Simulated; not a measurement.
# Phonons of MoSe2 (P6_3/mmc) against volume, part 2 of 3

Wanted: Grüneisen parameters and pressure coefficients of the modes of MoSe2 (P6_3/mmc).

DFT PBE+D3(BJ), scalar-relativistic, plane waves, PAW; PAW set soft_1.

So far. Step 4 (Tight relaxation): The largest force component left is 0.19 meV/Å and the pressure is -0.004 GPa, within the tolerances set. The cell now holds 19.73 Å³/atom.

The database entry behind the starting cell has ideal inner coordinates that were not refined, so it need not match the best structure at ambient conditions.

**5. Modes at rest**

The modes at rest are the reference of the series, and the response to a field gives the dielectric tensor and the Born charges.

Contents of input.yaml:

```yaml
crystal:
  lattice:
    - [3.276908891, 0.0, 0.0]
    - [-1.6384544455, 2.8378863455, 0.0]
    - [0.0, 0.0, 12.7307478325]
  atoms:
    - { symbol: Se, position: [0.3333333333, 0.6666666667, 0.6185111679] }
    - { symbol: Se, position: [0.6666666667, 0.3333333333, 0.1185111679] }
    - { symbol: Se, position: [0.3333333333, 0.6666666667, 0.8814888321] }
    - { symbol: Se, position: [0.6666666667, 0.3333333333, 0.3814888321] }
    - { symbol: Mo, position: [0.3333333333, 0.6666666667, 0.25] }
    - { symbol: Mo, position: [0.6666666667, 0.3333333333, 0.75] }
kpoints:
  mp_grid: { grid: [12, 12, 3] }
hamiltonian:
  xc: pbe
  dispersion: d3bj
  pseudopotentials: { kind: paw, paw: { folder: soft_1 } }
scf:
  occupations: { method: fixed }
output:
  eigenvalues: true
phonons:
  method: dfpt
  dielectric: true
  rigid_motions: translations
  raman: true
```

On the command line:

```bash
$ dft run input.yaml --threads 4 --pin off --max-ram 16384MiB --backend cpu --events-out ev --progress --plain --runs-dir out
```

Numbers of over 12 decimals in the logs are rounded to 6 here.

Output:

```text
[...]
Crystal: 6 atoms, lattice volume = 118.390 Å³
Basis set: ecut = 420 eV, 2347 PW (Γ), exchange–correlation on 48×48×180 points (8 copies of the dense FFT grid, shifted against one another)
Bands: 56, of which v1, the nominal top of the filled ones, is band 46 counted from 1 (45 counted from 0)
Symmetry: 24 space group operations
k-points: 121 of 432 (irreducible under 2 space group operations, time reversal used)
[...]
SCF iter   1: F=—  HF=-31796.689067 eV  |F-HF|=—  |Δ(HF+E_count)|=         —  Δρ=4.24e-2  dr2=5.70e0  ethr=3.10e-3  ⟨swp⟩=4.8  Hψ=20731  notcnv=0  defer=726
[...]
SCF iter  13: F=-31795.284871 eV  HF=-31795.284871 eV  |F-HF|=7.64e-11  |Δ(HF+E_count)|=  1.82e-11  Δρ=1.76e-7  dr2=9.28e-11  ethr=1.00e-12  ⟨swp⟩=6.0  Hψ=30813  notcnv=0
SCF 1 converged in 13 iterations: F = -31795.284871 eV  dr2 = 9.28e-11
[...]
NSCF: frozen V_eff on 4 k-points
DFPT response loops at Γ: preconditioner auto → Resta (q_TF=auto, 2.616 Å⁻¹)  ε∞=8.8 (no band partly filled); β = 1.00, the filter's whole step (`scf.mixing.beta` (0.50) is not read by the response loops at its default; to damp them type it under 1.00, their step now; it binds the ground state too); Broyden in place of MSR1
── the response to a field inside a basis, on 12×12×6 k-points: an SCF that follows is theirs, and a resumed run solves both again ──
Bands: 47, of which v1, the nominal top of the filled ones, is band 46 counted from 1 (45 counted from 0)
k-points: 126
[...]
Eigensolver: Dense (126 Hₖ)
SCF iter   1: F=—  HF=-31795.060392 eV  |F-HF|=—  |Δ(HF+E_count)|=         —  Δρ=5.20e-4  dr2=1.07e-4  ethr=1.00e-1
[...]
SCF iter   8: F=-31795.060518 eV  HF=-31795.060518 eV  |F-HF|=3.64e-11  |Δ(HF+E_count)|=   1.27e-9  Δρ=2.80e-7  dr2=7.40e-11  ethr=2.05e-12
SCF 1 converged in 8 iterations: F = -31795.060518 eV  dr2 = 7.40e-11
[...]
SCF converged after 13 iterations
Free energy (F): -31795.284871 eV
[...]
Internal energy: -31795.284871 eV  (E = F + TS)
E sigma→0 (E₀):  -31795.284871 eV
Fermi energy:    12.504795 eV
[...]
--- Band table (eV; the first three rows and the last of 121) ---
  k-point 0: bands = [... 42 lower, 11.0262, 11.3149, 11.8206, 12.5048, 14.9704, 14.9704, 15.0589, 15.0589, ... 6 higher]
  k-point 1: bands = [... 42 lower, 11.0108, 11.0108, 12.1897, 12.4373, 14.9768, 14.9768, 15.0065, 15.0065, ... 6 higher]
  k-point 2: bands = [... 42 lower, 11.0141, 11.3421, 11.9492, 12.3283, 14.7701, 14.7901, 14.8393, 14.9439, ... 6 higher]
  k-point 120: bands = [... 42 lower, 10.2417, 10.4934, 11.6315, 11.7189, 13.7558, 14.0728, 14.4227, 14.5216, ... 6 higher]
--- Phonons (Γ-DFPT): 4 representative perturbations + reference, on 121 of 432 k-points (Σ response iterations 14) ---
  k mesh reduced under 2 symmetry operations, with k and −k counted as one. Each operation leaves every solved perturbation unchanged. A smaller set is not considered because the run solves the response to a homogeneous field
  ASR residual: 1.871e-4 → 0.000e0 eV/Å²; symmetrization residual: 5.354e-5 eV/Å²
  pairwise dispersion correction: d3bj (s6 = 1.0, s8 = 0.7875, a1 = 0.4289, a2_bohr = 4.4407), with the weights of each atom's references fixed at the reference crystal's, and the forces and stress that the weights' published response gives there kept as a pressure on the atom's counted neighbours (hamiltonian.dispersion)
  ASR residual per site (eV/Å²): 8.00e-5 8.00e-5 8.00e-5 8.00e-5 1.87e-4 1.87e-4
  Γ frequencies (cm⁻¹): 0.00 0.00 0.00 30.09 30.09 51.36 165.27 165.27 167.52 167.52 237.86 244.21 282.26 282.26 282.50 282.50 346.18 350.03
  ε∞ (high-frequency dielectric tensor):
       17.050819     0.000000     0.000000
        0.000000    17.050819     0.000000
        0.000000     0.000000     8.887773
  ε⁰ (static dielectric tensor: ions relaxed, cell fixed):
       17.613473     0.000000     0.000000
        0.000000    17.613473    -0.000000
        0.000000    -0.000000     9.026717
  ε⁰ − ε∞ (ionic part):
        0.562654     0.000000     0.000000
        0.000000     0.562654    -0.000000
        0.000000    -0.000000     0.138944
  softest optical mode at Γ: 30.09 cm⁻¹; the repairs (sum rule, projections) moved no ω² at Γ by more than (1.96 cm⁻¹)²
  Born effective charges Z* (e; rows j = field, columns β = displacement):
    site 0:
         0.89781    0.00000    0.00000
         0.00000    0.89781    0.00000
        -0.00000    0.00000    0.54672
    site 1:
         0.89781    0.00000   -0.00000
         0.00000    0.89781   -0.00000
         0.00000   -0.00000    0.54672
    site 2:
         0.89781    0.00000    0.00000
        -0.00000    0.89781   -0.00000
        -0.00000   -0.00000    0.54672
    site 3:
         0.89781    0.00000    0.00000
         0.00000    0.89781    0.00000
        -0.00000    0.00000    0.54672
    site 4:
        -1.79561   -0.00000   -0.00000
        -0.00000   -1.79561    0.00000
         0.00000    0.00000   -1.09345
    site 5:
        -1.79561   -0.00000   -0.00000
         0.00000   -1.79561    0.00000
         0.00000    0.00000   -1.09345
  Z* charge neutrality: 3.372e-2 e pre-enforcement
  solved inside a basis spanned on kpoints, on 12×12×6 k-points transformed towards the longest dipole: ε∞ is read to err by 9.1e-2, Z* by 2.7e-2 e (field_mesh: kpoints solves on kpoints); Z* is corrected for what the basis lacks
  Raman tensors (in the event stream and the table raman_tensors.tsv): an entry may err by 2.0e0 Å², one of the second-order susceptibility by 3.8e-18 pm/V (basis, points and sum rule); their sum over the sites missed zero by 7.105e-15 Å² ahead of its enforcement
  optical modes at Γ without the LO–TO term, one row a degenerate level:
      ω (cm⁻¹)  modes    IR ((D/Å)²/amu)  static Raman (Å⁴/amu)  depolarisation
         30.09      2             0.0000                 8.9952           0.750
         51.36      1             0.0000                 0.0000               —
        165.27      2             0.0000                 0.0000               —
        167.52      2             0.0000                10.0656           0.750
        237.86      1             0.0000                 0.0000               —
        244.21      1             0.0000              2678.4114           0.053
        282.26      2             0.0000               294.7382           0.750
        282.50      2             4.9849                 0.0000               —
        346.18      1             0.9243                 0.0000               —
        350.03      1             0.0000                 0.0000               —
  optical modes at Γ + LO–TO along q̂ = [1.0000, 0.0000, 0.0000]:
      ω (cm⁻¹)  modes    IR ((D/Å)²/amu)  static Raman (Å⁴/amu)  depolarisation
         30.09      2             0.0000                 8.9952           0.750
         51.36      1             0.0000                 0.0000               —
        165.27      2             0.0000                 0.0000               —
        167.52      2             0.0000                10.0656           0.750
        237.86      1             0.0000                 0.0000               —
        244.21      1             0.0000              2678.4114           0.053
        282.26      2             0.0000               294.7382           0.750
        282.50      1             2.4924                 0.0000               —
        287.12      1             2.4924                 0.0000               —
        346.18      1             0.9243                 0.0000               —
        350.03      1             0.0000                 0.0000               —
  optical modes at Γ + LO–TO along q̂ = [0.0000, 1.0000, 0.0000]:
      ω (cm⁻¹)  modes    IR ((D/Å)²/amu)  static Raman (Å⁴/amu)  depolarisation
         30.09      2             0.0000                 8.9952           0.750
         51.36      1             0.0000                 0.0000               —
        165.27      2             0.0000                 0.0000               —
        167.52      2             0.0000                10.0656           0.750
        237.86      1             0.0000                 0.0000               —
        244.21      1             0.0000              2678.4114           0.053
        282.26      2             0.0000               294.7382           0.750
        282.50      1             2.4924                 0.0000               —
        287.12      1             2.4924                 0.0000               —
        346.18      1             0.9243                 0.0000               —
        350.03      1             0.0000                 0.0000               —
  optical modes at Γ + LO–TO along q̂ = [0.0000, 0.0000, 1.0000]:
      ω (cm⁻¹)  modes    IR ((D/Å)²/amu)  static Raman (Å⁴/amu)  depolarisation
         30.09      2             0.0000                 8.9952           0.750
         51.36      1             0.0000                 0.0000               —
        165.27      2             0.0000                 0.0000               —
        167.52      2             0.0000                10.0656           0.750
        237.86      1             0.0000                 0.0000               —
        244.21      1             0.0000              2678.4114           0.053
        282.26      2             0.0000               294.7382           0.750
        282.50      2             4.9849                 0.0000               —
        348.88      1             0.9243                 0.0000               —
        350.03      1             0.0000                 0.0000               —
```

It took 18 min on 4 threads of Intel Xeon Platinum 8488C (Sapphire Rapids), shared host; peak memory 4.2 GiB; 68 min of CPU time.

Numbers from this step:

- sum-rule residual before enforcement: 1.87e-4 eV/Å²
- miss of the charge sum rule: 0.03372 e
- estimated error of the dielectric tensor: 0.09137
- estimated error of the Born charges: 0.02692 e
- point group: 6/mmm
- highest optical mode at the zone centre (no LO-TO term): 350.0 cm⁻¹
- lowest optical zone-centre mode: 30.09 cm⁻¹
- mean high-frequency dielectric constant: 14.33
- largest Born charge (third of the trace): -1.562 e
- mean static dielectric constant: 14.75
- top of the zone-centre spectrum with the field: 350.0 cm⁻¹

Without the LO-TO term. Patterns of degenerate modes are one choice out of their space. The modes at Γ (shares of kinetic energy by element, %):

| mode | frequency (cm⁻¹) | symmetry | Se % | Mo % |
| --- | --- | --- | --- | --- |
| 1 | 0.0 | acoustic | 62 | 38 |
| 2 | 0.0 | acoustic | 62 | 38 |
| 3 | 0.0 | acoustic | 62 | 38 |
| 4 | 30.1 | E2g | 62 | 38 |
| 5 | 30.1 | E2g | 62 | 38 |
| 6 | 51.4 | B1g | 61 | 39 |
| 7 | 165.3 | E2u | 100 | 0 |
| 8 | 165.3 | E2u | 100 | 0 |
| 9 | 167.5 | E1g | 100 | 0 |
| 10 | 167.5 | E1g | 100 | 0 |
| 11 | 237.9 | B2u | 100 | 0 |
| 12 | 244.2 | A1g | 100 | 0 |
| 13 | 282.3 | E2g | 38 | 62 |
| 14 | 282.3 | E2g | 38 | 62 |
| 15 | 282.5 | E1u | 38 | 62 |
| 16 | 282.5 | E1u | 38 | 62 |
| 17 | 346.2 | A2u | 38 | 62 |
| 18 | 350.0 | B1g | 39 | 61 |

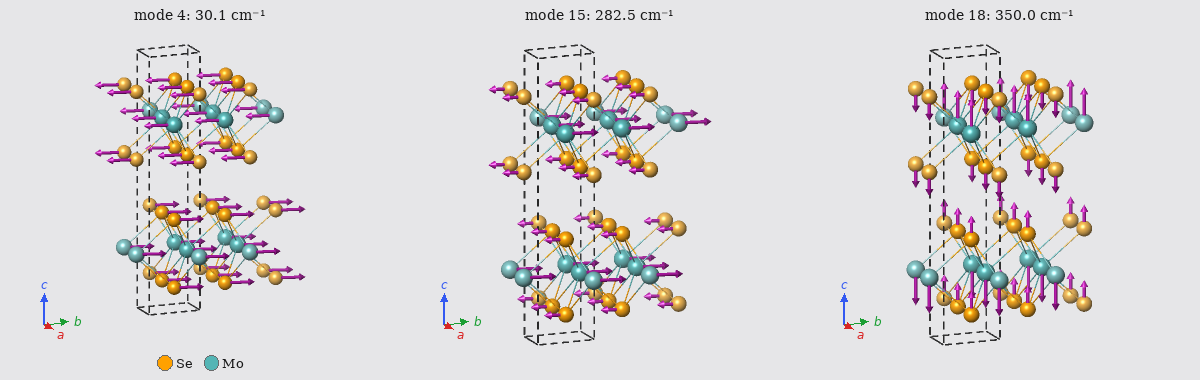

Displacement patterns of modes 4, 15 and 18 at Γ; arrows are exaggerated. 2×2×1 cells are drawn. Some periodic images of atoms are drawn too.

Optical modes at the zone centre, without and with the macroscopic field of the longitudinal modes; each column is sorted by frequency, so a row need not hold one and the same mode. Modes with and without the field, by row:

| rank among optical modes | no field (cm⁻¹) | q along (1, 0, 0) (cm⁻¹) | q along (0, 0, 1) (cm⁻¹) |
| --- | --- | --- | --- |
| 1 | 30.1 | 30.1 | 30.1 |
| 2 | 30.1 | 30.1 | 30.1 |
| 3 | 51.4 | 51.4 | 51.4 |
| 4 | 165.3 | 165.3 | 165.3 |
| 5 | 165.3 | 165.3 | 165.3 |
| 6 | 167.5 | 167.5 | 167.5 |
| 7 | 167.5 | 167.5 | 167.5 |
| 8 | 237.9 | 237.9 | 237.9 |
| 9 | 244.2 | 244.2 | 244.2 |
| 10 | 282.3 | 282.3 | 282.3 |
| 11 | 282.3 | 282.3 | 282.3 |
| 12 | 282.5 | 282.5 | 282.5 |
| 13 | 282.5 | 287.1 | 282.5 |
| 14 | 346.2 | 346.2 | 348.9 |
| 15 | 350 | 350 | 350 |

Born charge (rows field, columns displacement) (e), principal values of the symmetric part by kind of site:

| atom | atoms with these values | low | middle | high | mean |
| --- | --- | --- | --- | --- | --- |
| Se1 | 4 | 0.55 | 0.90 | 0.90 | 0.78 |
| Mo5 | 2 | -1.80 | -1.80 | -1.09 | -1.56 |

In full for Mo5:

```
-1.80  0.00  0.00
 0.00 -1.80  0.00
 0.00  0.00 -1.09
```

High-frequency dielectric tensor:

```
17.05  0.00  0.00
 0.00 17.05  0.00
 0.00  0.00  8.89
```

Static dielectric tensor (ions relaxed, fixed cell):

```
17.61  0.00  0.00
 0.00 17.61  0.00
 0.00  0.00  9.03
```

Transverse modes. Infrared lines, with heights relative to the strongest:

| position (cm⁻¹) | lines merged | relative intensity |
| --- | --- | --- |
| 30 | 1 | 0.0 |
| 51 | 1 | 0.0 |
| 165 | 1 | 0.0 |
| 168 | 1 | 0.0 |
| 238 | 1 | 0.0 |
| 244 | 1 | 0.0 |
| 282 | 2 | 100 |
| 346 | 1 | 19 |
| 350 | 1 | 0.0 |

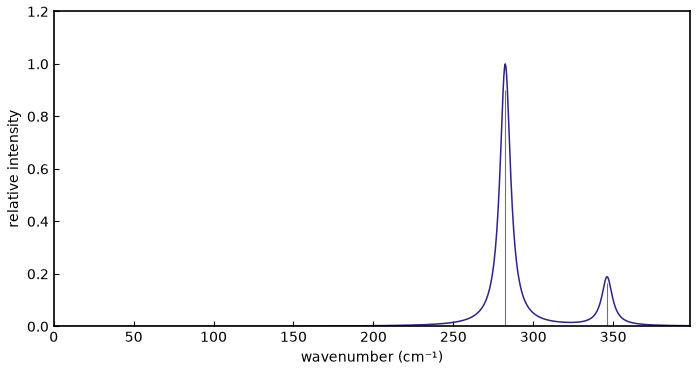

The infrared spectrum, broadened with Lorentzians of width 8 cm⁻¹; bars mark the lines.

Activity x (w_L - w)^4 (n + 1)/w, 532 nm, 300 K; the tensors are static ones, while 532 nm light lies above the computed direct gap, where resonance would change the heights; modes without the macroscopic field alone. Raman lines, with heights relative to the strongest:

| position (cm⁻¹) | lines merged | relative intensity |
| --- | --- | --- |
| 30 | 1 | 15 |
| 51 | 1 | 0.0 |
| 165 | 1 | 0.0 |
| 168 | 1 | 0.7 |
| 238 | 1 | 0.0 |
| 244 | 1 | 100 |
| 282 | 2 | 8.8 |
| 346 | 1 | 0.0 |
| 350 | 1 | 0.0 |

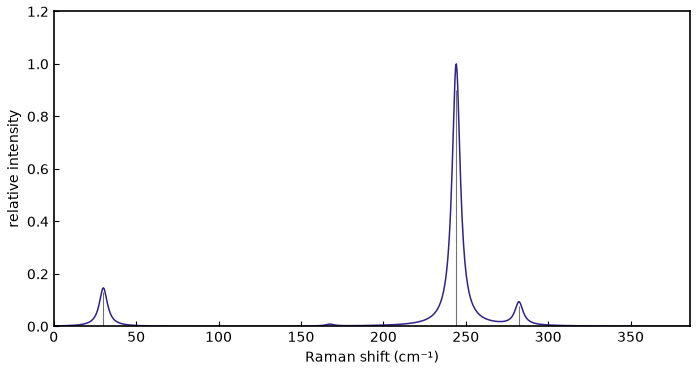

The Raman spectrum, broadened with Lorentzians of width 6 cm⁻¹; bars mark the lines.

Before it was imposed, the acoustic sum rule was missed by 1.9e-4 eV/Å² and the charge sum rule by 0.034 e. The charge miss is large and points to the mesh or the basis. The lowest optical mode is real, 30.1 cm⁻¹.

**6. Relaxation of a member: 1.06 times the volume at rest**

The cell is set to 1.06 times the volume at rest, and shape and atoms relax at that volume.

Contents of input.yaml:

```yaml
crystal:
  lattice:
    - [3.3164279644, 0.0, 0.0]
    - [-1.6582139822, 2.872110867, 0.0]
    - [0.0, 0.0, 13.1749015172]
  atoms:
    - { symbol: Se, position: [0.3333333333, 0.6666666667, 0.6222852496] }
    - { symbol: Se, position: [0.6666666667, 0.3333333333, 0.1222852496] }
    - { symbol: Se, position: [0.3333333333, 0.6666666667, 0.8777147504] }
    - { symbol: Se, position: [0.6666666667, 0.3333333333, 0.3777147504] }
    - { symbol: Mo, position: [0.3333333333, 0.6666666667, 0.25] }
    - { symbol: Mo, position: [0.6666666667, 0.3333333333, 0.75] }
kpoints:
  mp_grid: { grid: [12, 12, 3] }
hamiltonian:
  xc: pbe
  dispersion: d3bj
  pseudopotentials: { kind: paw, paw: { folder: soft_1 } }
scf:
  occupations: { method: gaussian, width: 0.02 }
output:
  forces: true
  stress: true
  eigenvalues: true
relax:
  adjacent_minimum: "off"
  f_tol: 0.001
  max_steps: 60
  cell: { stress_tol: 0.01, fix: [volume] }
```

Output:

```text
[...]
Crystal: 6 atoms, lattice volume = 125.493 Å³
Basis set: ecut = 420 eV, 2517 PW (Γ), exchange–correlation on 48×48×180 points (8 copies of the dense FFT grid, shifted against one another)
Bands: 56, of which v1, the nominal top of the filled ones, is band 46 counted from 1 (45 counted from 0)
Symmetry: 24 space group operations
[...]
k-points: 38 of 432
[...]
- [3.301719, 0, 0]
    - [-1.650859, 2.859372, 2.3676347235185837e-19]
    - [0, 1.086077653530445e-18, 13.292552]
  atoms:
    - { symbol: Se, position: [0.333333, 0.666667, 0.624268] }
    - { symbol: Se, position: [0.666667, 0.333333, 0.124268] }
    - { symbol: Se, position: [0.333333, 0.666667, 0.875732] }
    - { symbol: Se, position: [0.666667, 0.333333, 0.375732] }
    - { symbol: Mo, position: [0.333333, 0.666667, 0.250000] }
    - { symbol: Mo, position: [0.666667, 0.333333, 0.750000] }
[key lines of the parts left out:]
SCF converged after 8 iterations
Free energy (F): -31795.235779 eV
Fermi energy:    11.876014 eV
P = ⅓ Tr σ = -1.9179 GPa (-19.179 kbar)
```

Wall time 16 s (4 threads); peak memory 0.65 GiB; 61 s of CPU time.

Relaxation path:

| step | energy less that of the first step (eV) | largest force component (eV/Å) | pressure (GPa) | volume (Å³) |
| --- | --- | --- | --- | --- |
| 1 | 0.0000 | 0.2756 | -3.69 | 125.49 |
| 2 | 0.0005 | 0.3363 | -0.21 | 125.49 |
| 3 | -0.0126 | 0.0348 | -2.25 | 125.49 |
| 4 | -0.0130 | 0.0124 | -1.89 | 125.49 |
| 5 | -0.0131 | 0.0000 | -1.92 | 125.49 |
| 6* | -0.0131 | 0.0001 | -1.92 | 125.49 |

Relaxation steps marked * repeat the geometry before them on a plane-wave basis chosen anew for their cell, so energy and pressure can jump there. Relaxation step 2 was tried and not accepted.

Forces are held to the 24 operations that the run works with; a distortion that breaks them can't arise in this run.

| conventional cell, symmetrised | before | after | change |
| --- | --- | --- | --- |
| a (Å) | 3.316 | 3.302 | -0.4 % |
| b (Å) | 3.316 | 3.302 | -0.4 % |
| c (Å) | 13.175 | 13.293 | +0.9 % |
| volume (Å³/atom) | 20.92 | 20.92 | +0.0 % |

The atoms that moved most (Å, as changes of fractional coordinates times the final cell):

| atom | dx | dy | dz | length |
| --- | --- | --- | --- | --- |
| Se1 | 0.000 | 0.000 | 0.026 | 0.026 |
| Se2 | 0.000 | 0.000 | 0.026 | 0.026 |
| Se4 | 0.000 | 0.000 | -0.026 | 0.026 |
| Se3 | 0.000 | 0.000 | -0.026 | 0.026 |

The relaxed structure:

```cif
data_structure
_symmetry_space_group_name_H-M 'P 1'
_symmetry_Int_Tables_number 1
_cell_length_a 3.3017
_cell_length_b 3.3017
_cell_length_c 13.2926
_cell_angle_alpha 90.000
_cell_angle_beta 90.000
_cell_angle_gamma 120.000
_cell_volume 125.49
loop_
_atom_site_label
_atom_site_type_symbol
_atom_site_fract_x
_atom_site_fract_y
_atom_site_fract_z
_atom_site_occupancy
Se1 Se 0.33333 0.66667 0.62427 1
Se2 Se 0.66667 0.33333 0.12427 1
Se3 Se 0.33333 0.66667 0.87573 1
Se4 Se 0.66667 0.33333 0.37573 1
Mo5 Mo 0.33333 0.66667 0.25000 1
Mo6 Mo 0.66667 0.33333 0.75000 1
```

This step gave:

| Item | Value |
| --- | --- |
| pressure | -1.918 GPa |
| gap on the k-mesh | 0.9820 eV |
| volume per atom | 20.92 Å³ |

The largest force component left is 0.056 meV/Å, at a pressure of -1.92 GPa.

(Continued in part 3 of 3.)

[Logs are printed without paths, hosts, clocks, repeated set-up lines and the standing remarks that a program may print on its own settings, such as how far it seeks lower states.]

[Hosts, paths, dates, database ids (printed as entryN), source tags and the programs' standing remarks are cut or masked in the printed files.]
